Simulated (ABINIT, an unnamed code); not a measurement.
# CdSe (F-43m): G0W0 with ABINIT, start to end

How does a plane-wave GW calculation on CdSe (F-43m) run from the first input to the gap?

Main program and level: ABINIT 10.8.3; PBE and many-body steps on it, plane waves.

**What was measured.**

- Gap 1.69 ± 0.02 eV: direct gap from (alpha E)^2 extrapolation; spectroscopic ellipsometry; 300 K; film (fully relaxed MBE film, 304 nm) on GaAs(100) (“Band gap bowing of binary alloys: Experimental results compared to theoretical tight-binding supercell calculations for CdZnSe”, 2010, arxiv:1007.2297).

## Step 1: Starting point

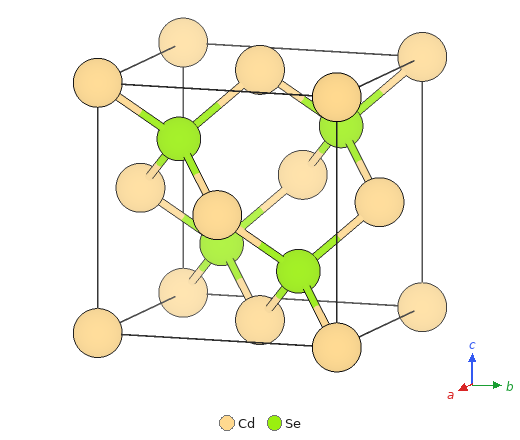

Start, viewed slightly off an axis; cadmium orange, selenium green. This picture shows the conventional cell, with its axes. Bonds to atoms that aren't drawn are left out. Some periodic images of atoms are drawn too.

 The runs that relaxed it are not among those shown.

## Step 2: Ground state

This step: ABINIT 10.8.3; DFT, PBE, plane waves, norm-conserving pseudopotentials.

The ground-state density comes first.

Contents of run.abi:

```
acell 3*1.0 Angstrom
rprim 
  0.000000000000 3.025000000000 3.025000000000
  3.025000000000 0.000000000000 3.025000000000
  3.025000000000 3.025000000000 0.000000000000
ntypat 2
znucl 48 34
natom 2
typat 1 2
xred 
  0.000000000000 0.000000000000 0.000000000000
  0.750000000000 0.750000000000 0.750000000000
pp_dirpath "pseudos"
pseudos "Cd.upf, Se.upf"
ecut 48
ngkpt 6 6 6
nshiftk 1
shiftk 0 0 0
kptopt 1
chksymbreak 0
nband 27
occopt 1
tolvrs 1e-10
nstep 60
prtwf 0
optforces 0
optstress 0
indata_prefix "in"
outdata_prefix "out"
tmpdata_prefix "tmp"
```

Command:

```bash
> OMP_NUM_THREADS=1 mpirun -n 4 abinit run.abi > log
```

Numbers of over 12 decimals in the logs are rounded to 6 here.

What it wrote:

```text
.Version 10.8.3 of ABINIT. v10.8.2 released Aug 2026.

 Symmetries : space group F-4 3 m (#216); Bravais cF (face-center cubic)
================================================================================
 Values of the parameters that define the memory need of the present run
     intxc =       0    ionmov =       0      iscf =       7    lmnmax =       6
     lnmax =       6     mgfft =      54  mpssoang =       3    mqgrid =    3001
     natom =       2  nloc_mem =       1    nspden =       1   nspinor =       1
    nsppol =       1      nsym =      24    n1xccc =    2501    ntypat =       2
    occopt =       1   xclevel =       2
-    mband =          27        mffmem =           1         mkmem =           4
       mpw =        5978          nfft =      157464          nkpt =          16
================================================================================
  Rough estimation (10% accuracy) of disk space for files :
================================================================================

--------------------------------------------------------------------------------
------------- Echo of variables that govern the present computation ------------
--------------------------------------------------------------------------------
 -outvars: echo values of preprocessed input variables --------
            acell      1.8897261259E+00  1.8897261259E+00  1.8897261259E+00 Bohr

      chksymbreak           0
             ecut      4.80000000E+01 Hartree
-          fftalg         312

              ixc     -101130
              kpt      0.00000000E+00  0.00000000E+00  0.00000000E+00
                       1.66666667E-01  0.00000000E+00  0.00000000E+00
                       3.33333333E-01  0.00000000E+00  0.00000000E+00
                       5.00000000E-01  0.00000000E+00  0.00000000E+00
                       1.66666667E-01  1.66666667E-01  0.00000000E+00
                       3.33333333E-01  1.66666667E-01  0.00000000E+00
                       5.00000000E-01  1.66666667E-01  0.00000000E+00
                      -3.33333333E-01  1.66666667E-01  0.00000000E+00
                      -1.66666667E-01  1.66666667E-01  0.00000000E+00
   [... 5 further rows ...]
                      -3.33333333E-01  3.33333333E-01  1.66666667E-01
                      -3.33333333E-01  5.00000000E-01  1.66666667E-01
         kptrlatt        6    0    0      0    6    0      0    0    6
          kptrlen      4.85054451E+01
P           mkmem           4
            natom           2
            nband          27
            ngfft          54      54      54
             nkpt          16
            nstep          60
             nsym          24
           ntypat           2
              occ      2.000000  2.000000  2.000000  2.000000  2.000000  2.000000
                       2.000000  2.000000  2.000000  2.000000  2.000000  2.000000
                       2.000000  2.000000  2.000000  2.000000  2.000000  2.000000
                       2.000000  2.000000  2.000000  2.000000  0.000000  0.000000
[...]
optforces           0
        optstress           0
            prtwf           0
            rprim      0.0000000000E+00  3.0250000000E+00  3.0250000000E+00
[...]
spgroup         216

           tolvrs      1.00000000E-10

             xred      0.0000000000E+00  0.0000000000E+00  0.0000000000E+00
[...]
znucl       48.00000   34.00000

================================================================================

 chkinp: Checking input parameters for consistency.

================================================================================
== DATASET  1 ==================================================================
-   mpi_nproc: 4, omp_nthreads: 1 (-1 if OMP is not activated)

--- !DatasetInfo
iteration_state: {dtset: 1, }
dimensions: {natom: 2, nkpt: 16, mband: 27, nsppol: 1, nspinor: 1, nspden: 1, mpw: 5978, }
cutoff_energies: {ecut:  48.0, pawecutdg:  -1.0, }
electrons: {nelect:   4.40000000E+01, charge:   0.00000000E+00, occopt:   1.00000000E+00, tsmear:   1.00000000E-02, }

 Real(R)+Recip(G) space primitive vectors, cartesian coordinates (Bohr,Bohr^-1):
 R(1)=  0.0000000  5.7164215  5.7164215  G(1)= -0.0874673  0.0874673  0.0874673
 R(2)=  5.7164215  0.0000000  5.7164215  G(2)=  0.0874673 -0.0874673  0.0874673
 R(3)=  5.7164215  5.7164215  0.0000000  G(3)=  0.0874673  0.0874673 -0.0874673
 Unit cell volume ucvol=  3.7359644E+02 bohr^3
 Angles (23,13,12)=  6.00000000E+01  6.00000000E+01  6.00000000E+01 degrees

 getcut: wavevector=  0.0000  0.0000  0.0000  ngfft=  54  54  54
         ecut(hartree)=     48.000   => boxcut(ratio)=   2.14248

--- Pseudopotential description ------------------------------------------------
- Cd Generated using ONCVPSP code by D. R. Hamann
- 48.00000  20.00000  171031                  znucl, zion, pspdat
12 -101130 2 -1 1368                          pspcod,pspxc,lmax,lloc,mmax
     nproj     2     2     2
  pspatm : epsatm=   19.67729986
         --- l  ekb(1:nproj) -->
[...]
pspatm: atomic psp has been read  and splines computed

- Se Generated using ONCVPSP code by D. R. Hamann
- 34.00000  24.00000  171031                  znucl, zion, pspdat
12 -101130 2 -1 1214                          pspcod,pspxc,lmax,lloc,mmax
     nproj     2     2     2
  pspatm : epsatm=   25.39064422
         --- l  ekb(1:nproj) -->
[...]
pspatm: atomic psp has been read  and splines computed

   1.98298954E+03                                ecore*ucvol(ha*bohr**3)
--------------------------------------------------------------------------------

_setup2: Arith. and geom. avg. npw (full set) are    5930.014    5930.001

================================================================================

--- !BeginCycle
iteration_state: {dtset: 1, }
solver: {iscf: 7, nstep: 60, nline: 4, wfoptalg: 0, }
tolerances: {tolvrs: 1.00E-10, }

     iter   Etot(hartree)      deltaE(h)  residm     vres2
 ETOT  1  -511.97248319212    -5.120E+02 1.783E+00 5.151E+02
 ETOT  2  -513.43493119988    -1.462E+00 2.693E-02 3.315E+02
 ETOT  3  -513.46959940705    -3.467E-02 2.477E-03 1.003E+01
 ETOT  4  -513.46997818336    -3.788E-04 1.466E-03 3.137E+00
 ETOT  5  -513.47021929381    -2.411E-04 5.949E-03 2.651E-02
 ETOT  6  -513.47022264738    -3.354E-06 6.327E-04 3.361E-03
 ETOT  7  -513.47022281944    -1.721E-07 1.647E-04 1.614E-03
 ETOT  8  -513.47022292655    -1.071E-07 8.203E-05 5.732E-05
 ETOT  9  -513.47022293231    -5.751E-09 1.667E-05 6.445E-06
 ETOT 10  -513.47022293283    -5.284E-10 1.695E-05 5.962E-09
 ETOT 11  -513.47022293284    -5.116E-12 3.335E-06 4.526E-10
 ETOT 12  -513.47022293284     3.411E-13 3.441E-06 5.679E-11

 At SCF step   12       vres2   =  5.68E-11 < tolvrs=  1.00E-10 =>converged.

--- !ResultsGS
iteration_state: {dtset: 1, }
comment   : Summary of ground state results
lattice_vectors:
- [  0.0000000,   5.7164215,   5.7164215, ]
- [  5.7164215,   0.0000000,   5.7164215, ]
- [  5.7164215,   5.7164215,   0.0000000, ]
lattice_lengths: [   8.08424,    8.08424,    8.08424, ]
lattice_angles: [ 60.000,  60.000,  60.000, ] # degrees, (23, 13, 12)
lattice_volume:   3.7359644E+02
convergence: {deltae:  3.411E-13, res2:  5.679E-11, residm:  3.441E-06, diffor:  0.000E+00, }
etotal    :  -5.13470223E+02
entropy   :   0.00000000E+00
fermie    :   1.85907650E-01
cartesian_stress_tensor: null
pressure_GPa: null
xred      :
- [  0.0000E+00,   0.0000E+00,   0.0000E+00, Cd]
- [  7.5000E-01,   7.5000E-01,   7.5000E-01, Se]
cartesian_forces: null
force_length_stats: {min: null, max: null, mean: null, }

 Integrated electronic density in atomic spheres:
 ------------------------------------------------
 Atom  Sphere_radius  Integrated_density
    1        2.00000         17.17780955
    2        2.00000         21.24822845
================================================================================

 ----iterations are completed or convergence reached----

 Mean square residual over all n,k,spin=   79.684E-10; max=  34.406E-07
 reduced coordinates (array xred) for    2 atoms
       0.000000000000      0.000000000000      0.000000000000
       0.750000000000      0.750000000000      0.750000000000
 rms dE/dt=  0.0000E+00; max dE/dt=  0.0000E+00; dE/dt below (all hartree)
    1       0.000000000000      0.000000000000      0.000000000000
    2       0.000000000000      0.000000000000      0.000000000000

 cartesian coordinates (angstrom) at end:
    1      0.000000     0.000000     0.000000
    2      4.537500     4.537500     4.537500
 length scales=  1.889726125908  1.889726125908  1.889726125908 bohr
              =  1.000000000000  1.000000000000  1.000000000000 angstroms
 prteigrs : about to open file out_EIG
 Fermi (or HOMO) energy (hartree) =   0.18591   Average Vxc (hartree)=  -0.34586
 Eigenvalues (hartree) for nkpt=  16  k points:
 kpt#   1, nband= 27, wtk=  0.00463, kpt=  0.0000  0.0000  0.0000 (reduced coord)
  -7.42416   -5.19971   -5.19971   -5.19971   -3.55260   -2.12118   -2.12118   -2.12118
  -1.53091   -1.53091   -1.53091   -1.53078   -1.53078   -0.28021   -0.10771   -0.10771
  -0.10771   -0.09334   -0.09334    0.18591    0.18591    0.18591    0.20941    0.40450
   0.40450    0.40450    0.54813
 prteigrs : prtvol=0 or 1, do not print more k-points.

--- !EnergyTerms
iteration_state     : {dtset: 1, }
comment             : Components of total free energy in Hartree
kinetic             :  2.08094230499401E+02
hartree             :  2.09158217344756E+02
xc                  : -5.30494037485841E+01
Ewald energy        : -2.29369190464634E+02
psp_core            :  5.30783835888090E+00
local_psp           : -5.77272126421859E+02
non_local_psp       : -7.63397885007982E+01
total_energy        : -5.13470222932838E+02
total_energy_eV     : -1.39722365620354E+04
band_energy         : -8.20374146030245E+01

== END DATASET(S) ==============================================================
================================================================================

 -outvars: echo values of variables after computation  --------
           etotal     -5.1347022293E+02
            nband          27
             nkpt          16
          spgroup         216
 [... the other variables as echoed above ...]

 Calculation completed.
```

Wall time 34 s (4 MPI ranks of Arm Neoverse V1, shared host); peak memory 0.41 GiB; 2.3 min of CPU time.

Numbers from this step:

```yaml
total_energy: -13972.2366 eV
gap: 0.6395 eV
k_of_the_valence_top: 0, 0, 0
k_of_the_conduction_bottom: 0, 0, 0
least_direct_gap: 0.6395 eV
```

The gap is direct, at Γ.

(Part 1 of 3 ends here.)

[Paths, hosts, dates, memory and timing lines, banners, echoed tables and standing remarks are left out of the program output.]

[Logs are printed without paths, hosts, clocks, repeated set-up lines and the standing remarks that a program may print on its own settings, such as how far it seeks lower states.]

[Runs of the session that timed out or met a known fault of the program may be left out.]

[Hosts, paths, dates, database ids (printed as entryN), source tags and the programs' standing remarks are cut or masked in the printed files.]

[G0W0 gaps are taken among the corrected bands and points alone; a level outside them can change the order at an edge.]

[Where the unnamed code stands beside ABINIT at settings called matched, ABINIT's density can come from a denser mesh and the files from another edition; pairs whose starting gaps differed by over 0.03 eV were left out, so agreement reads better than it is.]
